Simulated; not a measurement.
# Phonon dispersion of ZrO₂

ZrO₂ (space group Fm3̄m, No. 225), a = 5.026 Å. Frequencies computed with LDA by linear response on a 4 × 4 × 4 mesh of wavevectors, at the computed lattice constants.

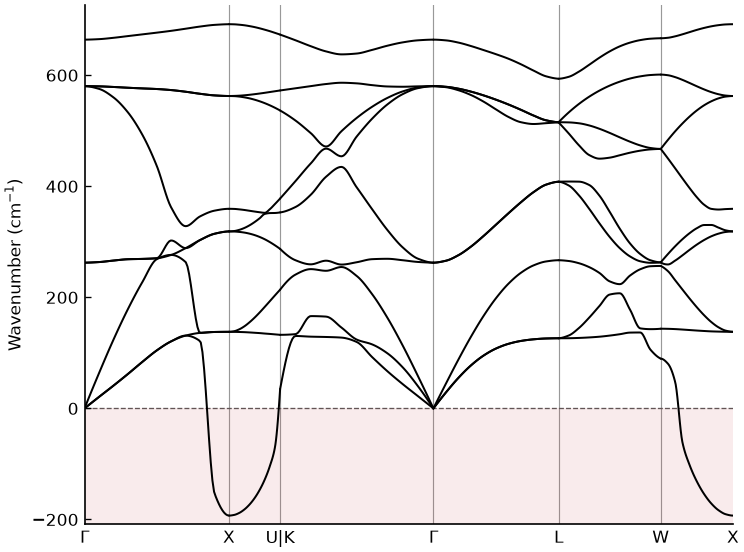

Imaginary frequencies are drawn below zero, as usual. One branch dips below zero; the softest mode has 193i cm⁻¹, at X. A static lattice of this kind isn't a minimum of the energy with LDA: displacing the atoms along the softest mode lowers it. In it O has 100 % of the kinetic energy. Whether the structure survives at higher temperature isn't settled by this: that takes anharmonic calculations.

Pure ZrO₂ takes this form only at high temperature.

The run (DFPT phonons, LDA, ZrO2, 3 atoms, k-mesh 8×8×8, cutoff 420 eV, q-mesh 4×4×4) took 26 s on 8 threads of Arm Neoverse V2, shared host.
